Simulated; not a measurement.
## MgO (Fm-3m): Li_i (void), q = 0

Aim: the structure, spin and electronic states of Li_i (void) in MgO (Fm-3m) with charge 0. The model is a cell of 54 host atoms with 1 Li put in.

Calculated with an electronic-structure code; plane-wave PAW DFT, r2SCAN; relaxation and single points of a defect supercell.

## Step 1: The structure

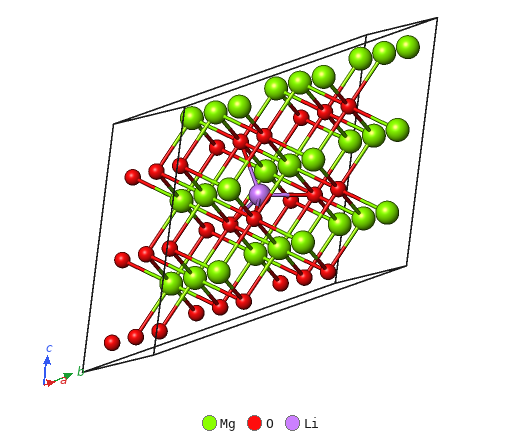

The cell as given, slightly off an axis (magnesium green, oxygen red, lithium purple). Bonds to atoms that aren't drawn are left out.

The cell holds 55 atoms: 27 Mg, 27 O and 1 Li. Cell: a = 8.925 Å, b = 8.925 Å, c = 8.925 Å, α = 60.0°, β = 60.0°, γ = 60.0°. It derives from MgO (space group Fm-3m). Nearest the centre at fractional (0.250, 0.250, 0.917): Li55 at 0.00 Å, Mg25 at 1.82 Å, O2 at 1.82 Å, Mg19 at 1.82 Å, O24 at 1.82 Å, O12 at 1.82 Å, Mg7 at 1.82 Å, Mg29 at 1.82 Å.

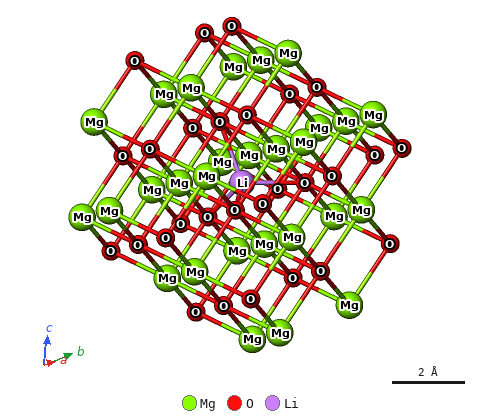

The atoms within 5 Å of the centre.

As a file:

```xyz
55
Lattice="0.0000 6.3112 6.3112 6.3112 0.0000 6.3112 6.3112 6.3112 0.0000" Properties=species:S:1:pos:R:3 pbc="T T T"
Mg    0.0000    0.0000    0.0000
O     2.1037    2.1037    2.1037
Mg    2.1037    2.1037    0.0000
O     4.2075    4.2075    2.1037
Mg    4.2075    4.2075    0.0000
O     6.3112    6.3112    2.1037
Mg    2.1037    0.0000    2.1037
O     4.2075    2.1037    4.2075
Mg    4.2075    2.1037    2.1037
O     6.3112    4.2075    4.2075
Mg    6.3112    4.2075    2.1037
O     8.4150    6.3112    4.2075
Mg    4.2075    0.0000    4.2075
O     6.3112    2.1037    6.3112
Mg    6.3112    2.1037    4.2075
O     8.4150    4.2075    6.3112
Mg    8.4150    4.2075    4.2075
O    10.5187    6.3112    6.3112
Mg    0.0000    2.1037    2.1037
O     2.1037    4.2075    4.2075
Mg    2.1037    4.2075    2.1037
O     4.2075    6.3112    4.2075
Mg    4.2075    6.3112    2.1037
O     6.3112    8.4150    4.2075
Mg    2.1037    2.1037    4.2075
O     4.2075    4.2075    6.3112
Mg    4.2075    4.2075    4.2075
O     6.3112    6.3112    6.3112
Mg    6.3112    6.3112    4.2075
O     8.4150    8.4150    6.3112
Mg    4.2075    2.1037    6.3112
O     6.3112    4.2075    8.4150
Mg    6.3112    4.2075    6.3112
O     8.4150    6.3112    8.4150
Mg    8.4150    6.3112    6.3112
O    10.5187    8.4150    8.4150
Mg    0.0000    4.2075    4.2075
O     2.1037    6.3112    6.3112
Mg    2.1037    6.3112    4.2075
O     4.2075    8.4150    6.3112
Mg    4.2075    8.4150    4.2075
O     6.3112   10.5187    6.3112
Mg    2.1037    4.2075    6.3112
O     4.2075    6.3112    8.4150
Mg    4.2075    6.3112    6.3112
O     6.3112    8.4150    8.4150
Mg    6.3112    8.4150    6.3112
O     8.4150   10.5187    8.4150
Mg    4.2075    4.2075    8.4150
O     6.3112    6.3112   10.5187
Mg    6.3112    6.3112    8.4150
O     8.4150    8.4150   10.5187
Mg    8.4150    8.4150    8.4150
O    10.5187   10.5187   10.5187
Li    7.3631    7.3631    3.1556
```

The host's dielectric constants go in as inputs: 3.24 for the electrons alone, 10.37 with the ions, from a response run on this crystal (DFPT, PBEsol) at that run's own cell.

The cell's shortest repeat is 8.9 Å.

The total moment is held at 1 μB.

## Step 2: Relaxation, r2SCAN

Random displacements of about 0.05 Å break the site symmetry at the start, so that the relaxation can reach a distorted minimum if there is one. Forces are taken at one point at (¼, ¼, ¼). The electron count is odd, so at least one spin is unpaired; this run locks the moment at 1 μB.

q0_M1.relax/input.yaml reads:

```yaml
crystal:
  lattice:
    - [0.0, 2.10374764, 2.10374764]
    - [2.10374764, 0.0, 2.10374764]
    - [2.10374764, 2.10374764, 0.0]
  atoms:
    - { symbol: Mg, position: [0.0, 0.0, 0.0] }
    - { symbol: O, position: [0.5, 0.5, 0.5] }
  supercell: [3, 3, 3]
  defects: [{ interstitial: { symbol: Li, position: [0.25, 0.25, 0.916667] } }]
basis:
  ecutwfc: 500
  xc_grid: 2
hamiltonian:
  xc: r2scan
  pseudopotentials: { kind: paw, paw: { folder: soft_1 } }
kpoints:
  mp_grid: { grid: [1, 1, 1], shift: [0.25, 0.25, 0.25] }
magnetization:
  spin_polarized: true
  initial_magnetization: 1
  spin_locking: { lock_magnetization: hard }
scf:
  occupations: { method: fixed }
  max_iter: 100
output:
  forces: true
  charged_corrections: { epsilon: 3.24, static_epsilon: 10.37 }
relax:
  f_tol: 0.02
  max_steps: 80
  random_displacement: { amplitude: 0.05, seed: 1626 }
checkpoint:
  write: "../q0_M1.relax.run"
  compress: false
  write_wavefunctions: true
  write_every: 100000
```

Launch:

```bash
dft run input.yaml --threads 4 --pin off --max-ram 7536MiB --backend cpu --events-out ev --progress --plain --runs-dir out
```

Numbers of over 12 decimals in the logs are rounded to 6 here.

What it wrote:

```text
[... repeated set-up lines and file paths are left out, and long positions are rounded to six places ...]
Warning: This run holds its total moment fixed (magnetization.spin_locking.lock_magnetization: hard) and mixes its density by anderson or broyden (scf.mixing.algorithm, typed or taken by auto). [...]
Engine: dft, aarch64-unknown-linux-gnu
Pseudopotentials: kind: paw
Pseudopotential: Mg, paw, valence charge 10, recommended cutoff 500 eV (meta_gga), soft_1/Mg.paw
Pseudopotential: O, paw, valence charge 6, recommended cutoff 500 eV (meta_gga), soft_1/O.paw
Pseudopotential: Li, paw, valence charge 3, recommended cutoff 500 eV (meta_gga), soft_1/Li.paw
Functional definition: r2SCAN
  parameter k0 = 0.174
  parameter k1 = 0.065
  parameter a1 = 4.9479
  exchange = r2scan_x(k0 = k0, k1 = k1, a1 = a1)
  correlation = r2scan_c
Crystal: 55 atoms, lattice volume = 502.776 Å³
Basis set: ecut = 500 eV, 12675 PW (Γ), exchange–correlation on 144×144×144 points (8 copies of the dense FFT grid, shifted against one another)
Bands: 273, of which v1, the nominal top of the filled ones, is band 218 counted from 1 (217 counted from 0)
Symmetry: 1 space group operations
k-points: 1
Non-local potential: Mg, projectors of the file, l = 0: 3, l = 1: 2, l = 2: 1
Non-local potential: O, projectors of the file, l = 0: 2, l = 1: 2, l = 2: 1
Non-local potential: Li, projectors of the file, l = 0: 3, l = 1: 2, l = 2: 1
PAW form: soft (Blöchl's): semilocal exchange-correlation on the pseudo side does not see the compensation charge
PAW frozen core: Mg, regenerated for the run's functional (the file was generated under x = pbe(κ = 0.804, μ = 0.219515), c = pbe(β = 0.066725))
PAW frozen core: O, regenerated for the run's functional (the file was generated under x = pbe(κ = 0.804, μ = 0.219515), c = pbe(β = 0.066725))
PAW one-centre angular grid: Mg, 302 points (default); XC on 224 Gauss nodes
PAW one-centre angular grid: O, 302 points (default); XC on 160 Gauss nodes
PAW one-centre angular grid: Li, 302 points (default); XC on 295 of its mesh's 2161 points in the sphere
Initial density: superposition of atomic densities (chi_scale 0.1, normalization cell, long waves kept (reshape's long-wave potential 0.13 eV rms))
Starting moments: Σ|m| = 1 μB on 55 of 55 sites
Initial wavefunctions: pseudopotential atomic-orbital guess
Functional: x = r2scan, c = r2scan; τ floored in thin density (d = 2e-4 eV/Å³)
SCF iter   1: F=—  HF=-67639.044289 eV  |F-HF|=—  |Δ(HF+E_count)|=         —  Δρ=4.19e-2 (↑3.80e-2 ↓4.19e-2)  dr2=1.81e1  dr2_τ=4.77e-1  dr2_m=2.16e-2  M=1.000 μB ∫|m|=1.000 μB  β_m=1.20  ethr=3.10e-3  ⟨swp⟩=5.0  Hψ=1574  notcnv=0  defer=104
preconditioner: auto → Resta (q_TF=auto, 2.663 Å⁻¹)  ε∞=3.1  [insulator: Δε(μ)=1.839 eV  Ē_g=16.666 eV  n_scr=168 (ndim 8)  ℏωp=23.9 eV  f_vac=0.000  ε∞_Penn≈3.1]
spin=Collinear: Resta preconditioning applied to the charge; magnetization (m = ρ↑ − ρ↓) channel mixes plain (no charge-response kernel on spin).
SCF iter   2: F=—  HF=-67644.681165 eV  |F-HF|=—  |Δ(HF+E_count)|=    5.64e0  Δρ=2.82e-2 (↑2.82e-2 ↓2.76e-2)  dr2=9.52e0  dr2_τ=8.32e-2  dr2_m=8.84e-4  M=1.000 μB ∫|m|=1.036 μB  β_m=1.20  ethr=3.10e-3  ⟨swp⟩=3.0  Hψ=995  notcnv=0  defer=102  κ⁻¹=1.0e0(r=1)
SCF iter   3: F=—  HF=-67648.568143 eV  |F-HF|=—  |Δ(HF+E_count)|=    3.89e0  Δρ=8.83e-3 (↑8.20e-3 ↓8.83e-3)  dr2=9.99e-1  dr2_τ=1.91e-2  dr2_m=4.18e-3  M=1.000 μB ∫|m|=1.037 μB  β_m=1.20  ethr=2.19e-3  ⟨swp⟩=3.5  Hψ=853  notcnv=0  defer=106  κ⁻¹=8.9e-2(r=2)
SCF iter   4: F=—  HF=-67649.489448 eV  |F-HF|=—  |Δ(HF+E_count)|=   9.21e-1  Δρ=4.39e-3 (↑4.05e-3 ↓4.39e-3)  dr2=1.52e-1  dr2_τ=3.08e-3  dr2_m=9.25e-4  M=1.000 μB ∫|m|=1.031 μB  β_m=1.20  ethr=2.30e-4  ⟨swp⟩=2.5  Hψ=887  notcnv=0  defer=106  κ⁻¹=6.9e-3(r=3)
SCF iter   5: F=—  HF=-67649.555783 eV  |F-HF|=—  |Δ(HF+E_count)|=   6.63e-2  Δρ=1.80e-3 (↑1.80e-3 ↓1.46e-3)  dr2=2.33e-2  dr2_τ=4.24e-4  dr2_m=1.35e-3  M=1.000 μB ∫|m|=1.026 μB  β_m=1.20  ethr=3.50e-5  ⟨swp⟩=2.0  Hψ=891  notcnv=0  defer=107  κ⁻¹=2.9e-3(r=4)
SCF iter   6: F=—  HF=-67649.575626 eV  |F-HF|=—  |Δ(HF+E_count)|=   1.98e-2  Δρ=5.00e-4 (↑5.00e-4 ↓4.89e-4)  dr2=2.25e-3  dr2_τ=6.80e-5  dr2_m=1.86e-5  M=1.000 μB ∫|m|=1.026 μB  β_m=1.20  ethr=5.36e-6  ⟨swp⟩=2.0  Hψ=891  notcnv=0  defer=107  κ⁻¹=2.5e-4(r=5)
SCF iter   7: F=—  HF=-67649.579706 eV  |F-HF|=—  |Δ(HF+E_count)|=   4.08e-3  Δρ=2.65e-4 (↑2.63e-4 ↓2.65e-4)  dr2=4.49e-4  dr2_τ=1.97e-5  dr2_m=3.52e-7  M=1.000 μB ∫|m|=1.027 μB  β_m=1.20  ethr=5.17e-7  ⟨swp⟩=2.0  Hψ=891  notcnv=0  defer=107  κ⁻¹=2.2e-5(r=6)
SCF iter   8: F=—  HF=-67649.581139 eV  |F-HF|=—  |Δ(HF+E_count)|=   1.43e-3  Δρ=1.15e-4 (↑1.15e-4 ↓1.12e-4)  dr2=1.01e-4  dr2_τ=3.73e-6  dr2_m=1.76e-7  M=1.000 μB ∫|m|=1.026 μB  β_m=1.20  ethr=1.03e-7  ⟨swp⟩=2.0  Hψ=857  notcnv=0  defer=107  κ⁻¹=5.4e-6(r=7)
SCF iter   9: F=—  HF=-67649.581364 eV  |F-HF|=—  |Δ(HF+E_count)|=   2.25e-4  Δρ=2.78e-5 (↑2.75e-5 ↓2.78e-5)  dr2=7.96e-6  dr2_τ=1.76e-7  dr2_m=6.92e-8  M=1.000 μB ∫|m|=1.026 μB  β_m=1.20  ethr=2.33e-8  ⟨swp⟩=2.0  Hψ=887  notcnv=0  defer=107  κ⁻¹=6.1e-7(r=8)
SCF iter  10: F=-67649.581376 eV  HF=-67649.581372 eV  |F-HF|=3.42e-6  |Δ(HF+E_count)|=   7.82e-6  Δρ=1.63e-5 (↑1.63e-5 ↓1.60e-5)  dr2=2.39e-6  dr2_τ=5.55e-8  dr2_m=1.31e-8  M=1.000 μB ∫|m|=1.026 μB  ethr=1.83e-9  ⟨swp⟩=3.0  Hψ=1330  notcnv=0
SCF 1 converged in 10 iterations: F = -67649.581376 eV  dr2 = 2.39e-6
  greatest PAW one-centre occupation: 1.000 electrons in one spin orbital (limit 2), on the Li atom at site 54 (counted from 0), in its partial waves of l = 0
relax step   1: F+E_penalty+E_count = -67649.58137555 eV  Δ(F+E_penalty+E_count) = +0.000e0 eV  max|allowed force component| = 3.873e0 eV/Å  Δτ_max = 0.0000 Å  (10 SCF iters, dr2 threshold 1.00e-5 eV, accepted)
[... the SCF cycles and remarks between the steps are left out from here to the last step ...]
relax step   2: F+E_penalty+E_count = -67651.78923161 eV  Δ(F+E_penalty+E_count) = -2.208e0 eV  max|allowed force component| = 2.576e0 eV/Å  Δτ_max = 0.0835 Å  (7 SCF iters, dr2 threshold 1.00e-4 eV, accepted)
relax step   3: F+E_penalty+E_count = -67653.30573133 eV  Δ(F+E_penalty+E_count) = -1.516e0 eV  max|allowed force component| = 3.184e-1 eV/Å  Δτ_max = 0.1683 Å  (8 SCF iters, dr2 threshold 1.00e-4 eV, accepted)
relax step   4: F+E_penalty+E_count = -67653.33903300 eV  Δ(F+E_penalty+E_count) = -3.330e-2 eV  max|allowed force component| = 3.350e-2 eV/Å  Δτ_max = 0.0354 Å  (7 SCF iters, dr2 threshold 6.34e-6 eV, accepted)
relax step   5: F+E_penalty+E_count = -67653.33895799 eV  Δ(F+E_penalty+E_count) = +7.501e-5 eV  max|allowed force component| = 2.987e-2 eV/Å  Δτ_max = 0.0096 Å  (8 SCF iters, rejected (line search))
relax step   6: F+E_penalty+E_count = -67653.33903305 eV  Δ(F+E_penalty+E_count) = -5.295e-8 eV  max|allowed force component| = 3.347e-2 eV/Å  Δτ_max = 0.0000 Å  (8 SCF iters, accepted)
relax step   7: F+E_penalty+E_count = -67653.33897275 eV  Δ(F+E_penalty+E_count) = +6.031e-5 eV  max|allowed force component| = 2.976e-2 eV/Å  Δτ_max = 0.0095 Å  (7 SCF iters, rejected (line search))
SCF iter   1: F=—  HF=-67653.338632 eV  |F-HF|=—  |Δ(HF+E_count)|=         —  Δρ=1.48e-4 (↑1.37e-4 ↓1.48e-4)  dr2=2.09e-4  dr2_τ=3.54e-4  dr2_m=6.33e-7  M=1.000 μB ∫|m|=1.024 μB  β_m=1.20  ethr=4.95e-7  ⟨swp⟩=4.5  Hψ=1131  notcnv=0  defer=106
SCF iter   2: F=—  HF=-67653.338670 eV  |F-HF|=—  |Δ(HF+E_count)|=   3.76e-5  Δρ=9.98e-5 (↑9.98e-5 ↓9.93e-5)  dr2=9.68e-5  dr2_τ=1.99e-6  dr2_m=1.89e-8  M=1.000 μB ∫|m|=1.024 μB  β_m=1.20  ethr=4.81e-8  ⟨swp⟩=2.0  Hψ=1016  notcnv=0  defer=105  κ⁻¹=1.0e0(r=1)
SCF iter   3: F=—  HF=-67653.339294 eV  |F-HF|=—  |Δ(HF+E_count)|=   6.24e-4  Δρ=5.30e-5 (↑5.22e-5 ↓5.30e-5)  dr2=2.67e-5  dr2_τ=5.66e-7  dr2_m=1.58e-8  M=1.000 μB ∫|m|=1.024 μB  β_m=1.20  ethr=2.23e-8  ⟨swp⟩=2.0  Hψ=847  notcnv=0  defer=94  κ⁻¹=6.4e-2(r=2)
SCF iter   4: F=—  HF=-67653.339315 eV  |F-HF|=—  |Δ(HF+E_count)|=   2.07e-5  Δρ=1.54e-5 (↑1.47e-5 ↓1.54e-5)  dr2=2.54e-6  dr2_τ=3.65e-8  dr2_m=6.94e-9  M=1.000 μB ∫|m|=1.024 μB  β_m=1.20  ethr=6.13e-9  ⟨swp⟩=2.0  Hψ=878  notcnv=0  defer=94  κ⁻¹=3.0e-3(r=3)
SCF iter   5: F=—  HF=-67653.339316 eV  |F-HF|=—  |Δ(HF+E_count)|=   1.18e-6  Δρ=5.57e-6 (↑5.57e-6 ↓4.29e-6)  dr2=2.23e-7  dr2_τ=3.69e-9  dr2_m=7.56e-9  M=1.000 μB ∫|m|=1.024 μB  β_m=1.20  ethr=5.84e-10  ⟨swp⟩=2.0  Hψ=887  notcnv=0  defer=94  κ⁻¹=3.8e-4(r=4)
SCF iter   6: F=—  HF=-67653.339316 eV  |F-HF|=—  |Δ(HF+E_count)|=   7.57e-8  Δρ=3.75e-6 (↑3.31e-6 ↓3.75e-6)  dr2=1.13e-7  dr2_τ=2.02e-9  dr2_m=5.78e-10  M=1.000 μB ∫|m|=1.024 μB  β_m=1.20  ethr=2.30e-11  ⟨swp⟩=3.0  Hψ=1383  notcnv=0  κ⁻¹=7.0e-5(r=5)
SCF iter   7: F=-67653.339316 eV  HF=-67653.339316 eV  |F-HF|=5.17e-9  |Δ(HF+E_count)|=   6.22e-8  Δρ=8.11e-7 (↑7.68e-7 ↓8.11e-7)  dr2=6.84e-9  dr2_τ=1.75e-10  dr2_m=2.36e-10  M=1.000 μB ∫|m|=1.024 μB  ethr=2.30e-11  ⟨swp⟩=3.0  Hψ=1423  notcnv=0
SCF 8 converged in 7 iterations: F = -67653.339316 eV  dr2 = 6.84e-9
relax step   8: F+E_penalty+E_count = -67653.33931613 eV  Δ(F+E_penalty+E_count) = -2.831e-4 eV  max|allowed force component| = 5.035e-3 eV/Å  Δτ_max = 0.0032 Å  (7 SCF iters, accepted)
NSCF: frozen V_eff on 1 k-points
the band table was solved once a step of the walk had ended and its energy, with any forces and stress, was formed, with the checks that follow a solve (2251 applications of the Hamiltonian). They found nothing against the state; [...]
iter 1 solved again at ethr=1.58e-12 eV; its pass at ethr=3.10e-3 eV (dr2=6.86e-9 eV) is discarded
SCF iter   1: F=—  HF=-67653.339316 eV  |F-HF|=—  |Δ(HF+E_count)|=         —  Δρ=8.11e-7 (↑7.68e-7 ↓8.11e-7)  dr2=6.84e-9  dr2_τ=1.75e-10  dr2_m=2.36e-10  M=1.000 μB ∫|m|=1.024 μB  β_m=1.20  ethr=1.58e-12  ⟨swp⟩=2.0  Hψ=1657  notcnv=0
SCF iter   2: F=-67653.339316 eV  HF=-67653.339316 eV  |F-HF|=2.82e-9  |Δ(HF+E_count)|=   3.29e-9  Δρ=5.51e-7 (↑5.19e-7 ↓5.51e-7)  dr2=3.47e-9  dr2_τ=7.30e-11  dr2_m=1.04e-11  M=1.000 μB ∫|m|=1.024 μB  ethr=1.57e-12  ⟨swp⟩=2.0  Hψ=989  notcnv=0
SCF 9 converged in 2 iterations: F = -67653.339316 eV  dr2 = 3.47e-9
NSCF: frozen V_eff on 1 k-points
the band table was solved once a step of the walk had ended and its energy, with any forces and stress, was formed, with the checks that follow a solve (1582 applications of the Hamiltonian). They found nothing against the state; [...]
SCF converged after 2 iterations
Stability not checked: this state was not tested for a lower state beside it, because the mixer in use, unlike msr1, does not test its closes by its own steps (another_mixer; see scf.mixing.algorithm and scf.lower_state_search)
Magnetization: 1.0000 μB (218.0000 up, 217.0000 down)
Absolute magnetization: 1.0247 μB (∫|ρ↑−ρ↓|, with the PAW one-centre terms)
Spin contamination: 0.0001 ħ² per cell (⟨S²⟩ above its minimum at these occupations)
Per-site moments (μB) at R_I (Å): [(0.00569731, 0.864795), (0.010505, 0.732237), (0.00570909, 0.864800), [... 52 left out ...]
Free energy (F): -67653.339316 eV
Harris-Foulkes:  -67653.339316 eV  (|F-HF|=2.82e-9)
Internal energy: -67653.339316 eV  (E = F + TS)
E sigma→0 (E₀):  -67653.339316 eV
Fermi energy:    13.847217 (↑ 13.847217, ↓ 7.750846) eV
--- Per-component energies (eV) ---
  E_band       = -8458.964584
  E_kinetic    = 6639.885037
  E_local      = -45741.643820  (includes V_loc(G=0)·N_el)
  E_nonlocal   = 6644.488883
  E_hartree    = 15208.282821
  E_xc         = -2680.452546
  E_vxc        = -3861.339978  (∫ρ·V_xc dr)
  E_paw        = -12693.179337  (= ΣΔE_a)
  E_vpaw       = -2803.232116  (= ΣTr[D̂ρ^β])
  E_aug_tail   = 0.007806  (compensation charges beyond the density's cutoff)
  E_vtau       = 246.303957  (kinetic-family band-sum trace: ∫τ·v_τ [+ j·A + Jᵃ·Aᵃ] dr)
  E_ewald      = -35029.158130
  E_core_change = -1.570028  (= ΣΔE_core)
  E_smearing   = -0.000000  (= −TS)
  E_closure    = 0.000000  (closes the sum)
  Σ components = -67653.339316   (vs F -67653.339316, Δ=0.00e0)
--- Forces (eV/Å), atoms counted from 1 ---
  atom   1  Mg    -0.00041598     0.00132119     0.00131594
  atom   2  O      0.00045054     0.00140904    -0.00088179
  [... 3 atoms left out ...]
  atom   6  O     -0.00049899     0.00035975     0.00303354
  atom   7  Mg    -0.00519572     0.00110397    -0.00025521
  atom   8  O      0.00339976     0.00042276     0.00129992
  [... 3 atoms left out ...]
  atom  12  O     -0.00369106    -0.00124006     0.00047908
  [... 6 atoms left out ...]
  atom  19  Mg    -0.00158829    -0.00365185    -0.00128812
  [... 4 atoms left out ...]
  atom  24  O     -0.00174985    -0.00314896     0.00015931
  atom  25  Mg    -0.00392793    -0.00074622    -0.00275937
  [... 3 atoms left out ...]
  atom  29  Mg    -0.00164990     0.00003595    -0.00310348
  [... 25 atoms left out ...]
  atom  55  Li     0.00051447    -0.00164864     0.00466068
  max |Σ_I F_I| component: 4.45e-2 eV/Å
--- Band table (eV) ---
  k-point 0 ↑: bands = ["-67.4112", "-67.3999", "-67.3992", "-67.3990", [... 265 left out ...] "21.2070", "21.3069", "21.4524", "21.5447"]
  k-point 0 ↓: bands = ["-67.4061", "-67.3949", "-67.3942", "-67.3940", [... 265 left out ...] "21.2847", "21.3829", "21.5356", "21.6217"]
--- Relaxed structure (8 steps of the walk, 6 accepted, 0 SCFs on fresh bases) ---
  F+E_penalty+E_count = -67653.33931613 eV   max|allowed force component| = 5.035e-3 eV/Å
  atoms:
    - { symbol: Mg, position: [0.000372, -0.001976, 0.000168] }
    - { symbol: O, position: [0.169499, 0.167201, 0.160454] }
    [... 3 atoms left out ...]
    - { symbol: O, position: [0.169700, 0.167404, 0.835397] }
    - { symbol: Mg, position: [-0.030099, 0.342213, 0.010139] }
    - { symbol: O, position: [0.167296, 0.499882, 0.167874] }
    [... 3 atoms left out ...]
    - { symbol: O, position: [0.169491, 0.492474, 0.835220] }
    [... 6 atoms left out ...]
    - { symbol: Mg, position: [0.344528, -0.032408, 0.010150] }
    [... 4 atoms left out ...]
    - { symbol: O, position: [0.494770, 0.167177, 0.835214] }
    - { symbol: Mg, position: [0.344764, 0.342489, 0.010398] }
    [... 3 atoms left out ...]
    - { symbol: Mg, position: [0.344470, 0.342181, 0.635612] }
    [... 25 atoms left out ...]
    - { symbol: Li, position: [0.251106, 0.248790, 0.916875] }
```

Wall time 2.9 min (4 threads of Arm Neoverse V2, shared host); peak memory 2.5 GiB; 11 min of CPU time.

(Continued in part 2 of 2.)

[Logs are printed without paths, hosts, clocks, repeated set-up lines and the standing remarks that a program may print on its own settings, such as how far it seeks lower states.]

[Hosts, paths, dates, database ids (printed as entryN), source tags and the programs' standing remarks are cut or masked in the printed files.]

[A defect's name tells the site on which it was built; relaxed atoms can leave that site.]

[For some hosts the program warned that the k-mesh of the response run may be too coarse for force constants and the static dielectric constant; such warnings are not shown here.]
